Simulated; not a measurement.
Field-gradient calculation of MgCu6OF11 (part 1 of 2)

MgCu6OF11 (P1, 19 atoms in the cell), computed with DFT, PBE, plane waves, PAW, Ueff = 20 eV on Cu d, no spin polarisation.

The structure derives from a Materials Project entry. Some settings of this run were made unusual or wrong on purpose.

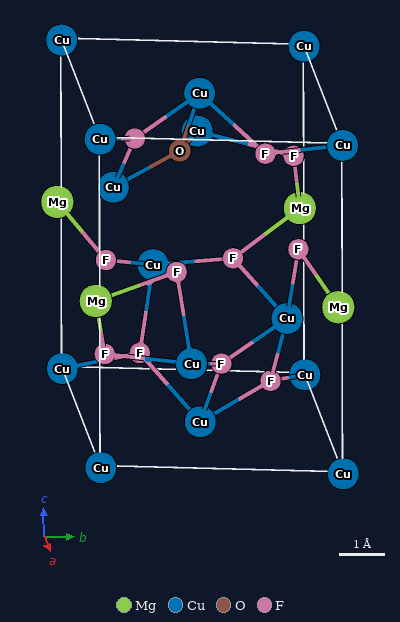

*The structure as given in the input (ball-and-stick view of the cell of the calculation, seen at an oblique angle). An atom can appear more than once, as a periodic image.*

## The input
```yaml
crystal:
  lattice:
    - [5.2528553153, 0.0, 0.0]
    - [-0.0036567172, 5.5933240863, 0.0]
    - [-0.0961229361, -0.8773296386, 8.1444752235]
  atoms:
    - { symbol: Mg, position: [0.992577, 0.98513, 0.498453] }
    - { symbol: Cu, position: [0.005039, 0.002514, 0.995324] }
    - { symbol: Cu, position: [0.492643, 0.493931, 0.989651] }
    - { symbol: Cu, position: [0.054993, 0.552444, 0.743736] }
    - { symbol: Cu, position: [0.49445, 0.137315, 0.697594] }
    - { symbol: Cu, position: [0.476845, 0.85506, 0.306219] }
    - { symbol: Cu, position: [0.972829, 0.38246, 0.309093] }
    - { symbol: O, position: [0.370685, 0.431042, 0.776733] }
    - { symbol: F, position: [0.824937, 0.712381, 0.91011] }
    - { symbol: F, position: [0.16177, 0.933543, 0.707941] }
    - { symbol: F, position: [0.727033, 0.189417, 0.917129] }
    - { symbol: F, position: [0.668996, 0.871993, 0.575103] }
    - { symbol: F, position: [0.885473, 0.335955, 0.561281] }
    - { symbol: F, position: [0.145691, 0.685056, 0.386304] }
    - { symbol: F, position: [0.306093, 0.135484, 0.418961] }
    - { symbol: F, position: [0.641401, 0.55782, 0.212678] }
    - { symbol: F, position: [0.293121, 0.815645, 0.060218] }
    - { symbol: F, position: [0.811391, 0.050161, 0.28378] }
    - { symbol: F, position: [0.160146, 0.297652, 0.095005] }
kpoints:
  mp_grid: { grid: [6, 6, 4] }
scf:
  occupations: { method: fermi_dirac, width: 0.05 }
  max_iter: 100
hamiltonian:
  xc: pbe
  pseudopotentials: { kind: paw }
  hubbard: { sites: [{ species: Cu, l: d, u_eff: 20.0 }] }
output:
  forces: true
  stress: true
  populations: true
  efg:
    quadrupole_moments_barn: { Mg: 0.1994, Cu: -0.22, O: -0.02558 }
    contact_densities: true
```

Run on 2 threads of Intel Xeon @ 2.50GHz (Skylake/Cascade Lake), 189 GiB of memory available, shared host.

Launched with:
```bash
dft run input.yaml --threads 2 --pin off --max-ram 5120MiB --backend cpu --events-out ev --progress --plain --runs-dir out
```

## What the program printed
```
Mg: projections on atomic orbitals take those of the free atom [He] 2s2 2p6 3s2, of charge +0.00 (hamiltonian.pseudopotentials.projection_atoms); the dataset's partial waves leave at most 2.0e-8 of an orbital's norm unspanned inside its sphere
Cu: projections on atomic orbitals take those of the free atom [Ne] 3s2 3p6 3d10 4s1, of charge +0.00 (hamiltonian.pseudopotentials.projection_atoms); the dataset's partial waves leave at most 2.0e-6 of an orbital's norm unspanned inside its sphere
O: projections on atomic orbitals take those of the free atom [He] 2s2 2p4, of charge +0.00 (hamiltonian.pseudopotentials.projection_atoms); the dataset's partial waves leave at most 1.9e-8 of an orbital's norm unspanned inside its sphere
F: projections on atomic orbitals take those of the free atom [He] 2s2 2p5, of charge +0.00 (hamiltonian.pseudopotentials.projection_atoms); the dataset's partial waves leave at most 1.6e-8 of an orbital's norm unspanned inside its sphere
Engine: dft, x86_64-unknown-linux-gnu
Pseudopotentials: kind: paw
Pseudopotential: Mg, paw, valence charge 10, recommended cutoff 420 eV (normal), Mg.paw
Pseudopotential: Cu, paw, valence charge 19, recommended cutoff 420 eV (normal), Cu.paw
Pseudopotential: O, paw, valence charge 6, recommended cutoff 420 eV (normal), O.paw
Pseudopotential: F, paw, valence charge 7, recommended cutoff 420 eV (normal), F.paw
Functional definition: PBE
  parameter kappa = 0.804
  parameter beta = 0.06672455060314922
  exchange = pbe_x(kappa = kappa, mu = beta*pi^2/3)
  correlation = pbe_c(beta = beta)
Crystal: 19 atoms, lattice volume = 239.292 Å³
Basis set: ecut = 420 eV, 4681 PW (Γ), exchange–correlation on 72×80×120 points (8 copies of the dense FFT grid, shifted against one another)
Bands: 125, of which v1, the nominal top of the filled ones, is band 104 counted from 1 (103 counted from 0)
Symmetry: 1 space group operations
Space group: P1 (ITA 1), of the structure as read, at distance tolerance 6.2e-5 Å
k-points: 76 of 144 (time reversal used)
Non-local potential: Mg, projectors of the file, l = 0: 3, l = 1: 2, l = 2: 1
Non-local potential: Cu, projectors of the file, l = 0: 3, l = 1: 2, l = 2: 3, l = 3: 1
Non-local potential: O, projectors of the file, l = 0: 2, l = 1: 2, l = 2: 1
Non-local potential: F, projectors of the file, l = 0: 2, l = 1: 2, l = 2: 1
PAW form: soft (Blöchl's): semilocal exchange-correlation on the pseudo side does not see the compensation charge
PAW one-centre angular grid: Mg, 110 points (default); XC on 64 Gauss nodes
PAW one-centre angular grid: Cu, 590 points (default); XC on 64 Gauss nodes
PAW one-centre angular grid: O, 110 points (default); XC on 64 Gauss nodes
PAW one-centre angular grid: F, 110 points (default); XC on 64 Gauss nodes
Initial density: superposition of atomic densities (chi_scale 0.1, normalization cell, long waves of neutral atoms under a Hubbard term (reshape's long-wave potential 0.58 eV rms, cloud 2.07 Å wide))
Initial wavefunctions: pseudopotential atomic-orbital guess
Functional: x = pbe(κ = 0.804, μ = 0.2195149727645171), c = pbe(β = 0.06672455060314922)
SCF iter   1: F=—  HF=-51157.320325 eV  |F-HF|=—  |Δ(HF+E_count)|=         —  Δρ=2.82e-1  dr2=1.73e2  ethr=3.10e-3  ⟨swp⟩=5.9  Hψ=34584  notcnv=0  defer=59
preconditioner: auto → LDOS  [metal: Δε(μ)=0.001 eV  Ē_g=18.618 eV  σ=0.050 eV  W_gap=0.01  n_scr=78 (ndim 8)  ℏωp=29.5 eV  f_vac=0.144  D(μ)=18.41/eV (n_scr^D=206)  β→1.0]
SCF iter   2: F=—  HF=-51222.509139 eV  |F-HF|=—  |Δ(HF+E_count)|=    6.52e1  Δρ=5.36e-1  dr2=4.60e2  ethr=3.10e-3  ⟨swp⟩=5.2  Hψ=23042  notcnv=0  defer=992  recentre
SCF iter   3: F=—  HF=-51120.933121 eV  |F-HF|=—  |Δ(HF+E_count)|=    1.02e2  Δρ=1.60e-1  dr2=7.46e1  ethr=3.10e-3  ⟨swp⟩=4.1  Hψ=32631  notcnv=0  defer=986
SCF iter   4: F=—  HF=-51113.019210 eV  |F-HF|=—  |Δ(HF+E_count)|=    7.91e0  Δρ=9.45e-2  dr2=2.23e1  ethr=3.10e-3  ⟨swp⟩=2.8  Hψ=19044  notcnv=0  defer=1027
SCF iter   5: F=—  HF=-51112.184812 eV  |F-HF|=—  |Δ(HF+E_count)|=   8.34e-1  Δρ=7.66e-2  dr2=1.63e1  ethr=3.10e-3  ⟨swp⟩=2.0  Hψ=15926  notcnv=0  defer=1024
SCF iter   6: F=—  HF=-51112.092207 eV  |F-HF|=—  |Δ(HF+E_count)|=   9.26e-2  Δρ=5.75e-2  dr2=4.64e0  ethr=3.10e-3  ⟨swp⟩=2.5  Hψ=13299  notcnv=0  defer=1022
SCF iter   7: F=—  HF=-51111.618010 eV  |F-HF|=—  |Δ(HF+E_count)|=   4.74e-1  Δρ=3.02e-2  dr2=1.77e0  ethr=2.24e-3  ⟨swp⟩=2.1  Hψ=19337  notcnv=0  defer=1015
SCF iter   8: F=—  HF=-51111.896956 eV  |F-HF|=—  |Δ(HF+E_count)|=   2.79e-1  Δρ=2.95e-2  dr2=1.44e0  ethr=8.54e-4  ⟨swp⟩=3.0  Hψ=17099  notcnv=0  defer=1015
SCF iter   9: F=—  HF=-51111.854700 eV  |F-HF|=—  |Δ(HF+E_count)|=   4.23e-2  Δρ=1.99e-2  dr2=4.61e-1  ethr=6.96e-4  ⟨swp⟩=2.1  Hψ=19258  notcnv=0  defer=1015
SCF iter  10: F=—  HF=-51111.834991 eV  |F-HF|=—  |Δ(HF+E_count)|=   1.97e-2  Δρ=1.18e-2  dr2=1.75e-1  ethr=2.23e-4  ⟨swp⟩=2.8  Hψ=17007  notcnv=0  defer=1015
SCF iter  11: F=—  HF=-51111.865752 eV  |F-HF|=—  |Δ(HF+E_count)|=   3.08e-2  Δρ=1.23e-2  dr2=2.36e-1  ethr=8.45e-5  ⟨swp⟩=2.0  Hψ=17953  notcnv=0  defer=1018
SCF iter  12: F=—  HF=-51111.855510 eV  |F-HF|=—  |Δ(HF+E_count)|=   1.02e-2  Δρ=7.67e-3  dr2=5.68e-2  ethr=8.45e-5  ⟨swp⟩=2.5  Hψ=15561  notcnv=0  defer=1018
SCF iter  13: F=—  HF=-51111.860051 eV  |F-HF|=—  |Δ(HF+E_count)|=   4.54e-3  Δρ=7.15e-3  dr2=6.49e-2  ethr=2.75e-5  ⟨swp⟩=2.0  Hψ=14698  notcnv=0  defer=1018
SCF iter  14: F=—  HF=-51111.859965 eV  |F-HF|=—  |Δ(HF+E_count)|=   8.59e-5  Δρ=5.40e-3  dr2=5.05e-2  ethr=2.75e-5  ⟨swp⟩=2.0  Hψ=15226  notcnv=0  defer=1016
SCF iter  15: F=—  HF=-51111.859508 eV  |F-HF|=—  |Δ(HF+E_count)|=   4.57e-4  Δρ=4.02e-3  dr2=1.92e-2  ethr=2.44e-5  ⟨swp⟩=2.0  Hψ=10576  notcnv=0  defer=1016
SCF iter  16: F=—  HF=-51111.857154 eV  |F-HF|=—  |Δ(HF+E_count)|=   2.35e-3  Δρ=3.06e-3  dr2=1.16e-2  ethr=9.28e-6  ⟨swp⟩=2.0  Hψ=13308  notcnv=0  defer=1016
SCF iter  17: F=—  HF=-51111.857290 eV  |F-HF|=—  |Δ(HF+E_count)|=   1.36e-4  Δρ=2.92e-3  dr2=1.16e-2  ethr=5.60e-6  ⟨swp⟩=2.0  Hψ=13345  notcnv=0  defer=1016
SCF iter  18: F=—  HF=-51111.858869 eV  |F-HF|=—  |Δ(HF+E_count)|=   1.58e-3  Δρ=2.55e-3  dr2=6.82e-3  ethr=5.60e-6  ⟨swp⟩=2.0  Hψ=15655  notcnv=0  defer=1016
SCF iter  19: F=—  HF=-51111.857531 eV  |F-HF|=—  |Δ(HF+E_count)|=   1.34e-3  Δρ=1.76e-3  dr2=2.85e-3  ethr=3.29e-6  ⟨swp⟩=2.0  Hψ=14559  notcnv=0  defer=1016
SCF iter  20: F=—  HF=-51111.858716 eV  |F-HF|=—  |Δ(HF+E_count)|=   1.18e-3  Δρ=1.45e-3  dr2=1.80e-3  ethr=1.37e-6  ⟨swp⟩=1.9  Hψ=8551  notcnv=0  defer=1016
SCF iter  21: F=—  HF=-51111.860458 eV  |F-HF|=—  |Δ(HF+E_count)|=   1.74e-3  Δρ=1.40e-3  dr2=2.28e-3  ethr=8.69e-7  ⟨swp⟩=2.0  Hψ=15606  notcnv=0  defer=1016
SCF iter  22: F=—  HF=-51111.860987 eV  |F-HF|=—  |Δ(HF+E_count)|=   5.29e-4  Δρ=1.02e-3  dr2=1.23e-3  ethr=8.69e-7  ⟨swp⟩=2.0  Hψ=13865  notcnv=0  defer=1016
SCF iter  23: F=—  HF=-51111.861355 eV  |F-HF|=—  |Δ(HF+E_count)|=   3.68e-4  Δρ=8.41e-4  dr2=8.79e-4  ethr=5.96e-7  ⟨swp⟩=2.0  Hψ=12981  notcnv=0  defer=1016
SCF iter  24: F=—  HF=-51111.861551 eV  |F-HF|=—  |Δ(HF+E_count)|=   1.96e-4  Δρ=8.44e-4  dr2=1.02e-3  ethr=4.25e-7  ⟨swp⟩=2.0  Hψ=8775  notcnv=0  defer=1016
SCF iter  25: F=—  HF=-51111.861683 eV  |F-HF|=—  |Δ(HF+E_count)|=   1.32e-4  Δρ=6.68e-4  dr2=7.07e-4  ethr=4.25e-7  ⟨swp⟩=2.0  Hψ=11113  notcnv=0  defer=1016
SCF iter  26: F=—  HF=-51111.861641 eV  |F-HF|=—  |Δ(HF+E_count)|=   4.23e-5  Δρ=5.64e-4  dr2=4.21e-4  ethr=3.41e-7  ⟨swp⟩=2.0  Hψ=14300  notcnv=0  defer=1016
SCF iter  27: F=—  HF=-51111.861631 eV  |F-HF|=—  |Δ(HF+E_count)|=   9.81e-6  Δρ=4.78e-4  dr2=2.51e-4  ethr=2.04e-7  ⟨swp⟩=2.0  Hψ=9392  notcnv=0  defer=1016
SCF iter  28: F=—  HF=-51111.861619 eV  |F-HF|=—  |Δ(HF+E_count)|=   1.22e-5  Δρ=4.31e-4  dr2=1.97e-4  ethr=1.21e-7  ⟨swp⟩=2.0  Hψ=9561  notcnv=0  defer=1016
SCF iter  29: F=—  HF=-51111.861612 eV  |F-HF|=—  |Δ(HF+E_count)|=   6.53e-6  Δρ=3.62e-4  dr2=1.40e-4  ethr=9.53e-8  ⟨swp⟩=1.1  Hψ=8487  notcnv=0  defer=1016
SCF iter  30: F=—  HF=-51111.861654 eV  |F-HF|=—  |Δ(HF+E_count)|=   4.21e-5  Δρ=3.49e-4  dr2=1.12e-4  ethr=6.77e-8  ⟨swp⟩=2.0  Hψ=9677  notcnv=0  defer=1016
SCF iter  31: F=—  HF=-51111.861654 eV  |F-HF|=—  |Δ(HF+E_count)|=   4.21e-8  Δρ=2.93e-4  dr2=1.05e-4  ethr=5.43e-8  ⟨swp⟩=2.0  Hψ=9838  notcnv=0  defer=1016
SCF iter  32: F=—  HF=-51111.861678 eV  |F-HF|=—  |Δ(HF+E_count)|=   2.39e-5  Δρ=2.58e-4  dr2=6.99e-5  ethr=5.05e-8  ⟨swp⟩=2.0  Hψ=9450  notcnv=0  defer=1016
SCF iter  33: F=—  HF=-51111.861593 eV  |F-HF|=—  |Δ(HF+E_count)|=   8.46e-5  Δρ=2.26e-4  dr2=6.34e-5  ethr=3.38e-8  ⟨swp⟩=2.0  Hψ=13403  notcnv=0  defer=1016
SCF iter  34: F=—  HF=-51111.861600 eV  |F-HF|=—  |Δ(HF+E_count)|=   6.56e-6  Δρ=1.93e-4  dr2=4.44e-5  ethr=3.06e-8  ⟨swp⟩=2.0  Hψ=9708  notcnv=0  defer=1016
SCF iter  35: F=—  HF=-51111.861620 eV  |F-HF|=—  |Δ(HF+E_count)|=   2.05e-5  Δρ=2.27e-4  dr2=1.41e-4  ethr=2.15e-8  ⟨swp⟩=2.0  Hψ=13392  notcnv=0  defer=1016  recentre
SCF iter  36: F=—  HF=-51111.861622 eV  |F-HF|=—  |Δ(HF+E_count)|=   1.62e-6  Δρ=1.30e-4  dr2=2.32e-5  ethr=2.15e-8  ⟨swp⟩=2.0  Hψ=16149  notcnv=0  defer=1016
SCF iter  37: F=—  HF=-51111.861618 eV  |F-HF|=—  |Δ(HF+E_count)|=   4.30e-6  Δρ=1.01e-4  dr2=1.51e-5  ethr=1.12e-8  ⟨swp⟩=2.0  Hψ=12960  notcnv=0  defer=1016
SCF iter  38: F=—  HF=-51111.861617 eV  |F-HF|=—  |Δ(HF+E_count)|=   4.74e-7  Δρ=8.95e-5  dr2=8.10e-6  ethr=7.32e-9  ⟨swp⟩=1.0  Hψ=8482  notcnv=0  defer=1016
SCF iter  39: F=—  HF=-51111.861619 eV  |F-HF|=—  |Δ(HF+E_count)|=   1.43e-6  Δρ=8.30e-5  dr2=8.04e-6  ethr=3.91e-9  ⟨swp⟩=2.0  Hψ=10690  notcnv=0  defer=1018
SCF iter  40: F=—  HF=-51111.861618 eV  |F-HF|=—  |Δ(HF+E_count)|=   4.48e-7  Δρ=7.24e-5  dr2=5.47e-6  ethr=3.88e-9  ⟨swp⟩=2.0  Hψ=10865  notcnv=0  defer=1018
SCF iter  41: F=—  HF=-51111.861619 eV  |F-HF|=—  |Δ(HF+E_count)|=   5.10e-7  Δρ=5.90e-5  dr2=3.74e-6  ethr=2.64e-9  ⟨swp⟩=2.0  Hψ=8735  notcnv=0  defer=1018
SCF iter  42: F=—  HF=-51111.861619 eV  |F-HF|=—  |Δ(HF+E_count)|=   3.42e-7  Δρ=5.47e-5  dr2=4.70e-6  ethr=1.81e-9  ⟨swp⟩=2.0  Hψ=12368  notcnv=0  defer=1018
SCF iter  43: F=—  HF=-51111.861619 eV  |F-HF|=—  |Δ(HF+E_count)|=   5.40e-8  Δρ=4.23e-5  dr2=1.87e-6  ethr=1.81e-9  ⟨swp⟩=2.0  Hψ=9276  notcnv=0  defer=1018
SCF iter  44: F=—  HF=-51111.861619 eV  |F-HF|=—  |Δ(HF+E_count)|=   1.11e-7  Δρ=3.77e-5  dr2=1.83e-6  ethr=9.01e-10  ⟨swp⟩=2.0  Hψ=13404  notcnv=0  defer=1018
SCF iter  45: F=—  HF=-51111.861619 eV  |F-HF|=—  |Δ(HF+E_count)|=   1.48e-7  Δρ=3.57e-5  dr2=1.92e-6  ethr=8.84e-10  ⟨swp⟩=2.0  Hψ=15352  notcnv=0  defer=1018
SCF iter  46: F=—  HF=-51111.861619 eV  |F-HF|=—  |Δ(HF+E_count)|=   4.58e-8  Δρ=2.50e-5  dr2=6.50e-7  ethr=8.84e-10  ⟨swp⟩=2.0  Hψ=14498  notcnv=0  defer=1018
SCF iter  47: F=—  HF=-51111.861619 eV  |F-HF|=—  |Δ(HF+E_count)|=   2.35e-8  Δρ=2.01e-5  dr2=4.73e-7  ethr=3.14e-10  ⟨swp⟩=1.3  Hψ=8538  notcnv=0  defer=1018
SCF iter  48: F=—  HF=-51111.861619 eV  |F-HF|=—  |Δ(HF+E_count)|=   1.18e-7  Δρ=1.81e-5  dr2=4.02e-7  ethr=2.28e-10  ⟨swp⟩=1.0  Hψ=8485  notcnv=0  defer=1018
SCF iter  49: F=—  HF=-51111.861619 eV  |F-HF|=—  |Δ(HF+E_count)|=   1.68e-8  Δρ=1.59e-5  dr2=3.96e-7  ethr=1.94e-10  ⟨swp⟩=2.0  Hψ=8829  notcnv=0  defer=1018
SCF iter  50: F=—  HF=-51111.861619 eV  |F-HF|=—  |Δ(HF+E_count)|=   3.38e-8  Δρ=1.47e-5  dr2=2.60e-7  ethr=1.91e-10  ⟨swp⟩=2.0  Hψ=10762  notcnv=0  defer=1018
SCF iter  51: F=—  HF=-51111.861619 eV  |F-HF|=—  |Δ(HF+E_count)|=   5.16e-8  Δρ=1.29e-5  dr2=2.71e-7  ethr=1.26e-10  ⟨swp⟩=2.0  Hψ=10685  notcnv=0  defer=1018
SCF iter  52: F=—  HF=-51111.861619 eV  |F-HF|=—  |Δ(HF+E_count)|=   2.01e-8  Δρ=1.01e-5  dr2=1.78e-7  ethr=1.26e-10  ⟨swp⟩=2.0  Hψ=12834  notcnv=0  defer=1018
SCF iter  53: F=-51111.861619 eV  HF=-51111.861619 eV  |F-HF|=2.87e-8  |Δ(HF+E_count)|=   1.65e-8  Δρ=7.32e-6  dr2=7.25e-8  ethr=4.83e-11  ⟨swp⟩=9.6  Hψ=41797  notcnv=0
SCF 1 converged in 53 iterations: F = -51111.861619 eV  dr2 = 7.25e-8
  greatest PAW one-centre occupation: 1.000 electrons in one spin orbital (limit 2), on the Cu atom at site 6 (counted from 0), in its partial waves of l = 1
```

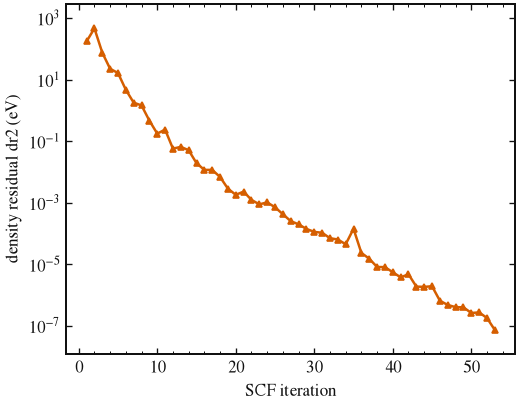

*Convergence of the self-consistent field: density residual dr2 against the SCF iteration.*

The residual falls unevenly and jumps up by a factor of two or more 2 times on the way down.

```
SCF converged after 53 iterations
Free energy (F): -51111.861619 eV
Harris-Foulkes:  -51111.861619 eV  (|F-HF|=2.87e-8)
Internal energy: -51111.748670 eV  (E = F + TS)
E sigma→0 (E₀):  -51111.805144 eV
Entropy (-TS):   -0.112950 eV (-5.945 meV/atom)
Fermi energy:    2.774973 eV
--- Per-component energies (eV) ---
  E_band       = -4360.906732
  E_kinetic    = 4311.447398
  E_local      = -41392.413056  (includes V_loc(G=0)·N_el)
  E_nonlocal   = 3443.629209
  E_hartree    = 17738.467238
  E_xc         = -1491.489774
  E_vxc        = -1914.411232  (∫ρ·V_xc dr)
  E_hubbard    = 10.402585  (on-site DFT+U / exact-exchange correction)
  E_vhub       = -567.777339  (the Hubbard potential's part of the band-sum identity)
  E_paw        = -12750.229550  (= ΣΔE_a)
  E_vpaw       = -3718.343632  (= ΣTr[D̂ρ^β])
  E_aug_tail   = 0.026636  (compensation charges beyond the density's cutoff)
  E_ewald      = -20981.589357
  E_smearing   = -0.112950  (= −TS)
  E_closure    = 0.000000  (closes the sum)
  Σ components = -51111.861619   (vs F -51111.861619, Δ=0.00e0)
```

Run time: the run behind this (19 atoms in its input) took 16 min on 2 threads of Intel Xeon at 2.5 GHz (Skylake/Cascade Lake). The machine was shared, so the time is rough. The program was a development build.
